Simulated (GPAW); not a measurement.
# W: what the settings do to the optical spectrum

How far do the settings move the optical read-outs of W?

Program: GPAW 26.7.0. Level of theory: DFT, PBE, plane-wave PAW (GPAW data sets), scalar-relativistic, RPA, optical limit. Results are calculated unless marked as measured.

## 1. The starting structure

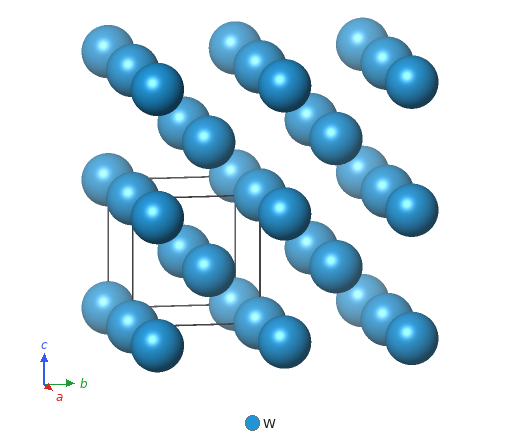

The cell as given, slightly off an axis (tungsten blue). 2×2×2 cells are drawn. This picture shows the conventional cell, with its axes. Some periodic images of atoms are drawn too.

As a file:

```
W
1.0
    -1.58234    1.58234    1.58234
     1.58234   -1.58234    1.58234
     1.58234    1.58234   -1.58234
W
1
Cartesian
  0.0000 0.0000 0.0000
```

## 2. Ground state

First the ground state: is it a metal or has it a gap?

This step: DFT, PBE, plane-wave PAW (GPAW data sets), scalar-relativistic, ground state (GPAW 26.7.0).

Contents of gs.py:

```python
from ase import Atoms
from ase.dft.bandgap import bandgap
from gpaw import GPAW, PW, FermiDirac

atoms = Atoms(['W'],
              cell=[[-1.582345000000, 1.582345000000, 1.582345000000],
                    [1.582345000000, -1.582345000000, 1.582345000000],
                    [1.582345000000, 1.582345000000, -1.582345000000]],
              scaled_positions=[[0.000000000000, 0.000000000000, 0.000000000000]],
              pbc=[True, True, True])
atoms.calc = GPAW(mode=PW(400), xc='PBE', kpts={'size': (10, 10, 10), 'gamma': True},
                  occupations=FermiDirac(0.05), maxiter=150, txt='gs.txt')
print('energy (eV)', atoms.get_potential_energy())
print('Fermi level (eV)', atoms.calc.get_fermi_level())
print('valence electrons', atoms.calc.get_number_of_electrons())
print('gap (eV)', bandgap(atoms.calc, output=None)[0])
print('direct gap (eV)', bandgap(atoms.calc, direct=True, output=None)[0])
atoms.calc.write('gs.gpw')
```

Run with:

```sh
> OMP_NUM_THREADS=1 python gs.py
```

Numbers of over 12 decimals in the logs are rounded to 6 here.

Log:

```text
__  _  _
 | _ |_)|_||  |
 |__||  | ||/\| - 26.7.0

Versions:
  Python: 3.12.14
  ASE:    3.29.0
  Numpy:  2.5.5
  Scipy:  1.18.1
  Libxc:  7.0.0

Input parameters:
  mode=PW(ecut=400.0),
  kpts=MonkhorstPack(size=(10, 10, 10), gamma=True),
  maxiter=150,
  occupations=Occupations(name='fermi-dirac', width=0.05, fixmagmom=False),
  xc=XC(name='PBE')

Diagonalizing LCAO Hamiltonian
Converting LCAO to pw mode

       W

[...]
| band index |      eig [eV] | occ [0-2] |
|          0 |       -59.357 |     2.000 |
|          1 |       -23.185 |     2.000 |
|          2 |       -23.185 |     2.000 |
[...]
|         11 |        41.428 |     0.000 |
|         12 |        41.428 |     0.000 |

No gap
No difference between direct/indirect transitions

--- standard output ---
energy (eV) -11.559382
Fermi level (eV) 14.772481
valence electrons 14.0
gap (eV) 0.0
direct gap (eV) 0.0
[key lines of the parts left out:]
Converged in 7 steps
Free energy:     -11.561561
dipole moment: (-5.904402, -5.904402, -5.904402)  # |e|*Ang
```

Elapsed: 5.5 s, on 1 thread of Arm Neoverse V1, shared host; peak memory 0.12 GiB.

This step gave:

- energy: -11.56 eV
- Fermi energy: 14.77 eV
- electrons: 14

There are states at the Fermi level within the smearing, so the occupations stay smeared and the carriers get a Drude term.

## 3. Bands for the response

The response needs many more empty bands than the density does.

This step: DFT, PBE, plane-wave PAW (GPAW data sets), scalar-relativistic, bands at fixed density (GPAW 26.7.0).

Contents of nscf.py:

```python
from ase.dft.bandgap import bandgap
from gpaw import GPAW, FermiDirac

calc = GPAW('gs.gpw').fixed_density(kpts={'size': (22, 22, 22), 'gamma': True}, nbands=24, convergence={'bands': 18},
                                    occupations=FermiDirac(0.05), txt='nscf.txt')
print('gap (eV)', bandgap(calc, output=None)[0])
print('direct gap (eV)', bandgap(calc, direct=True, output=None)[0])
print('top band over the Fermi level (eV)', min(calc.get_eigenvalues(kpt=k)[17] for k in range(len(calc.get_ibz_k_points()))) - calc.get_fermi_level())
calc.write('full.gpw', mode='all')
```

Run with:

```sh
> OMP_NUM_THREADS=1 python nscf.py
```

Log:

```text
Diagonalizing LCAO Hamiltonian
Converting LCAO to pw mode
convergence criteria:
- Maximum integral of absolute [eigenst]ate change: 4e-08 eV^2 / valence electron
maximum number of iterations: 150

SCF iterations
|iter     |      energy | eigst |  dens |
|iter:   1||             | +2.53 |       |
|iter:   2||             | +0.24 |       |
|iter:   3||             | -2.39 |       |
|iter:   4||             | -4.46 |       |
|iter:   5||             | -6.88 |       |
|iter:   6||             | -8.03c|       |
SCF steps: 6
  __  _  _
 | _ |_)|_||  |
 |__||  | ||/\| - 26.7.0

Versions:
  Python: 3.12.14
  ASE:    3.29.0
  Numpy:  2.5.5
  Scipy:  1.18.1
  Libxc:  7.0.0

Input parameters:
  mode=PW(ecut=400.0),
  convergence={'bands': 18},
  gpts=array([14, 14, 14]),
  kpts=MonkhorstPack(size=(22, 22, 22), gamma=True),
  maxiter=150,
  nbands=24,
  occupations=Occupations(name='fermi-dirac', width=0.05, fixmagmom=False),
  parallel={},
  xc=XC(name='PBE')

--- standard output ---
gap (eV) 0.0
direct gap (eV) 0.0
top band over the Fermi level (eV) 29.034091
```

The job ended after 33 s (1 thread; peak memory 0.18 GiB).

## 4. Dielectric function, RPA

Local fields let the induced charge screen the field inside the cell, which as a rule lowers ε, most along directions where the density is uneven.

This step: DFT, PBE, plane-wave PAW (GPAW data sets), scalar-relativistic, RPA, optical limit (GPAW 26.7.0).

Contents of df.py:

```python
from gpaw.response.df import DielectricFunction

df = DielectricFunction('full.gpw', frequencies={'type': 'nonlinear', 'domega0': 0.03, 'omega2': 8},
                        ecut=50,
                        eta=0.1,
                        nbands=18,
                        rate=0.05,
                        txt='df.txt')
for direction in ['x']:
    df.get_dielectric_function(xc='RPA', direction=direction, filename=f'df_{direction}.csv')
```

Run with:

```sh
> OMP_NUM_THREADS=1 python df.py
```

Log:

```text
Using integrator: PointIntegrator
NonLinearFrequencyDescriptor(from 0.000 to 113.258 eV, 551 points)
Nonperiodic BCs:  [False False False]
Using integrator: PointIntegrator
NonLinearFrequencyDescriptor(from 0.000 to 113.258 eV, 551 points)
Nonperiodic BCs:  [False False False]
Using integrator: PointIntegrator

Calculating chi0 body with:
    Ground state adapter containing:
    Number of spins: 1
    Number of kpoints: 10648
    Number of irreducible kpoints: 328
    Number of completely occupied states: 6
    Number of partially occupied states: 9

[...]
Integral kind: spectral function wings

Calculating drude chi0 with:
    Number of frequency points:551
    Plasma frequency decay rate: 0.05 eV

    Ground state adapter containing:
    Number of spins: 1
    Number of kpoints: 10648
    Number of irreducible kpoints: 328
    Number of completely occupied states: 6
    Number of partially occupied states: 9

Symmetries of q_c:
    Direct symmetries (Uq -> q): 48
    Indirect symmetries (TUq -> q): 0
In total 48 allowed symmetries.

328 groups of equivalent kpoints. 96.919609% reduction.

Integral kind: intraband
Plasma frequency:
[[6.34+0.j 0.  -0.j 0.  +0.j]
 [0.  +0.j 6.34+0.j 0.  -0.j]
 [0.  -0.j 0.  +0.j 6.34+0.j]]
```

The job ended after 12 s (1 thread; peak memory 0.19 GiB).

Numbers from this step:

* main peak of the optical conductivity above 1 eV, first axis: 5.245 eV

The Im ε, E ∥ x by photon energy; read off at these points:

```csv
photon energy (eV),"Im ε, E ∥ x"
1.0,13.8
2.0,19.5
3.0,16.9
4.0,15.3
5.0,20.5
5.2,25.1
6.0,11.1
7.0,5.34
8.0,3.18
9.0,3.39
10.0,3.87
11.0,4.39
12.0,3.33
13.0,2.55
14.0,1.52
```

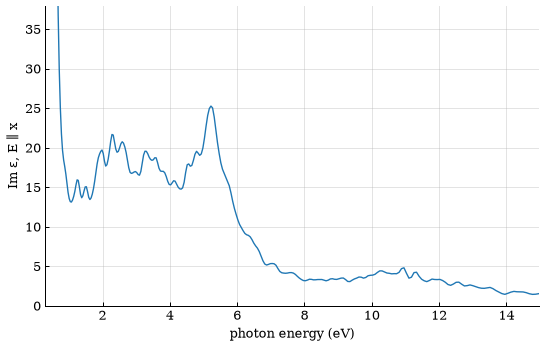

Im ε, E ∥ x, plotted against photon energy.

## 5. ALDA kernel

ALDA on top of RPA lets exchange and correlation respond too.

This step: DFT, PBE, plane-wave PAW (GPAW data sets), scalar-relativistic, linear-response TDDFT with the ALDA kernel, optical limit (GPAW 26.7.0).

df.py: that of step 4 with these lines changed.

```diff
@@ -9,2 +9,2 @@
 for direction in ['x']:
-    df.get_dielectric_function(xc='RPA', direction=direction, filename=f'df_{direction}.csv')
+    df.get_dielectric_function(xc='ALDA', direction=direction, filename=f'df_{direction}.csv')
```

Run with:

```sh
> OMP_NUM_THREADS=1 python df.py
```

Log:

```text
Using integrator: PointIntegrator
NonLinearFrequencyDescriptor(from 0.000 to 113.258 eV, 551 points)
Nonperiodic BCs:  [False False False]
Using integrator: PointIntegrator
NonLinearFrequencyDescriptor(from 0.000 to 113.258 eV, 551 points)
Nonperiodic BCs:  [False False False]
Using integrator: PointIntegrator

Calculating chi0 body with:
    Ground state adapter containing:
    Number of spins: 1
    Number of kpoints: 10648
    Number of irreducible kpoints: 328
    Number of completely occupied states: 6
    Number of partially occupied states: 9

[...]
Integral kind: spectral function wings

Calculating drude chi0 with:
    Number of frequency points:551
    Plasma frequency decay rate: 0.05 eV

    Ground state adapter containing:
    Number of spins: 1
    Number of kpoints: 10648
    Number of irreducible kpoints: 328
    Number of completely occupied states: 6
    Number of partially occupied states: 9

Symmetries of q_c:
    Direct symmetries (Uq -> q): 48
    Indirect symmetries (TUq -> q): 0
In total 48 allowed symmetries.

328 groups of equivalent kpoints. 96.919609% reduction.

Integral kind: intraband
Plasma frequency:
[[6.34+0.j 0.  -0.j 0.  +0.j]
 [0.  +0.j 6.34+0.j 0.  -0.j]
 [0.  -0.j 0.  +0.j 6.34+0.j]]
```

The job ended after 12 s (1 thread; peak memory 0.29 GiB).

This step gave:

```
main peak of the optical conductivity above 1 eV, first axis : 5.244 eV
```

The runs together. The Im ε by photon energy; read off at these points:

```
photon energy (eV)  base run  ALDA kernel
               1.0      13.8         13.8
               2.0      19.5         19.5
               3.0      16.9         16.9
               4.0      15.3         15.3
               5.0      20.5         20.4
               5.2      25.1         25.1
               6.0      11.1         11.1
               7.0      5.34         5.33
               8.0      3.18         3.18
               9.0      3.39         3.39
              10.0      3.87         3.86
              11.0      4.39         4.36
              12.0      3.33         3.31
              13.0      2.55         2.53
              14.0      1.52         1.52
```

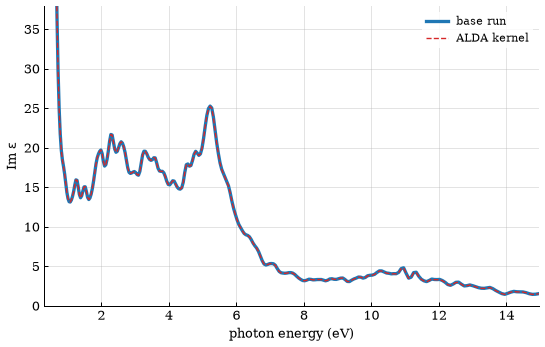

Im ε against photon energy.

The conductivity's main peak above 1 eV hardly moves (5.245 to 5.244 eV), at about the same cost with the bands' step included (this step alone took 12 s, against 12 s).

## 6. Broadening, 0.3 eV

Only the lines' width or shape changes, not the transitions.

This step: DFT, PBE, plane-wave PAW (GPAW data sets), scalar-relativistic, RPA, optical limit (GPAW 26.7.0).

Contents of df.py:

```python
from gpaw.response.df import DielectricFunction

df = DielectricFunction('full.gpw', frequencies={'type': 'nonlinear', 'domega0': 0.03, 'omega2': 8},
                        ecut=50,
                        eta=0.3,
                        nbands=18,
                        rate=0.05,
                        txt='df.txt')
for direction in ['x']:
    df.get_dielectric_function(xc='RPA', direction=direction, filename=f'df_{direction}.csv')
```

Run with:

```sh
> OMP_NUM_THREADS=1 python df.py
```

Log:

```text
Using integrator: PointIntegrator
NonLinearFrequencyDescriptor(from 0.000 to 113.258 eV, 551 points)
Nonperiodic BCs:  [False False False]
Using integrator: PointIntegrator
NonLinearFrequencyDescriptor(from 0.000 to 113.258 eV, 551 points)
Nonperiodic BCs:  [False False False]
Using integrator: PointIntegrator

Calculating chi0 body with:
    Ground state adapter containing:
    Number of spins: 1
    Number of kpoints: 10648
    Number of irreducible kpoints: 328
    Number of completely occupied states: 6
    Number of partially occupied states: 9

[...]
Integral kind: spectral function wings

Calculating drude chi0 with:
    Number of frequency points:551
    Plasma frequency decay rate: 0.05 eV

    Ground state adapter containing:
    Number of spins: 1
    Number of kpoints: 10648
    Number of irreducible kpoints: 328
    Number of completely occupied states: 6
    Number of partially occupied states: 9

Symmetries of q_c:
    Direct symmetries (Uq -> q): 48
    Indirect symmetries (TUq -> q): 0
In total 48 allowed symmetries.

328 groups of equivalent kpoints. 96.919609% reduction.

Integral kind: intraband
Plasma frequency:
[[6.34+0.j 0.  -0.j 0.  +0.j]
 [0.  +0.j 6.34+0.j 0.  -0.j]
 [0.  -0.j 0.  +0.j 6.34+0.j]]
```

It took 12 s on 1 thread; peak memory 0.19 GiB.

The Im ε has structure finer than the step of the table below, so its rows give means over 1 eV, whole bins alone (the curve runs from 0.305 to 15.0 eV). Peaks (eV: height): base run 5.2: 25.3; broadening, 0.3 eV 2.4: 18.1, 5.2: 19.6.

The runs together. Table of Im ε by photon energy; means over each step:

| photon energy (eV) | base run | broadening, 0.3 eV |
| --- | --- | --- |
| 1 | 26.2 | 23.0 |
| 2 | 17.9 | 16.6 |
| 3 | 18.4 | 17.3 |
| 4 | 16.3 | 16.1 |
| 5 | 20.7 | 18.3 |
| 6 | 12.1 | 12.0 |
| 7 | 5.41 | 6.00 |
| 8 | 3.55 | 3.93 |
| 9 | 3.32 | 3.54 |
| 10 | 3.92 | 3.87 |
| 11 | 4.07 | 3.90 |
| 12 | 3.09 | 3.13 |
| 13 | 2.51 | 2.50 |
| 14 | 1.78 | 1.88 |

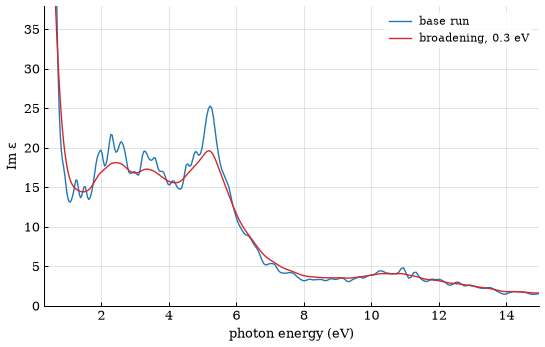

Im ε, plotted against photon energy.

The conductivity's main peak above 1 eV hardly moves (5.245 to 5.244 eV), at about the same cost with the bands' step included (this step alone took 12 s, against 12 s).

## 7. Local-field cutoff, 20 eV

Local fields come from the short-wavelength part of the response; the cutoff sets how many plane waves describe it.

df.py: that of step 6 with these lines changed.

```diff
@@ -3,4 +3,4 @@
 df = DielectricFunction('full.gpw', frequencies={'type': 'nonlinear', 'domega0': 0.03, 'omega2': 8},
-                        ecut=50,
-                        eta=0.3,
+                        ecut=20,
+                        eta=0.1,
                         nbands=18,
```

Run with:

```sh
> OMP_NUM_THREADS=1 python df.py
```

Log:

```text
Using integrator: PointIntegrator
NonLinearFrequencyDescriptor(from 0.000 to 113.258 eV, 551 points)
Nonperiodic BCs:  [False False False]
Using integrator: PointIntegrator
NonLinearFrequencyDescriptor(from 0.000 to 113.258 eV, 551 points)
Nonperiodic BCs:  [False False False]
Using integrator: PointIntegrator

Calculating chi0 body with:
    Ground state adapter containing:
    Number of spins: 1
    Number of kpoints: 10648
    Number of irreducible kpoints: 328
    Number of completely occupied states: 6
    Number of partially occupied states: 9

[...]
Integral kind: spectral function wings

Calculating drude chi0 with:
    Number of frequency points:551
    Plasma frequency decay rate: 0.05 eV

    Ground state adapter containing:
    Number of spins: 1
    Number of kpoints: 10648
    Number of irreducible kpoints: 328
    Number of completely occupied states: 6
    Number of partially occupied states: 9

Symmetries of q_c:
    Direct symmetries (Uq -> q): 48
    Indirect symmetries (TUq -> q): 0
In total 48 allowed symmetries.

328 groups of equivalent kpoints. 96.919609% reduction.

Integral kind: intraband
Plasma frequency:
[[6.34+0.j 0.  -0.j 0.  +0.j]
 [0.  +0.j 6.34+0.j 0.  -0.j]
 [0.  -0.j 0.  +0.j 6.34+0.j]]
```

Elapsed: 11 s, on 1 thread; peak memory 0.19 GiB.

Numbers from this step:

- main peak of the optical conductivity above 1 eV, first axis: 5.240 eV

The local-field cutoff is low, so local fields may not be converged.

[end of part 1 of 2]

[Machine, clock and banner lines and Python warnings are left out of the logs.]

[Logs are printed without paths, hosts, clocks, repeated set-up lines and the standing remarks that a program may print on its own settings, such as how far it seeks lower states.]

[Hosts, paths, dates, database ids (printed as entryN), source tags and the programs' standing remarks are cut or masked in the printed files.]
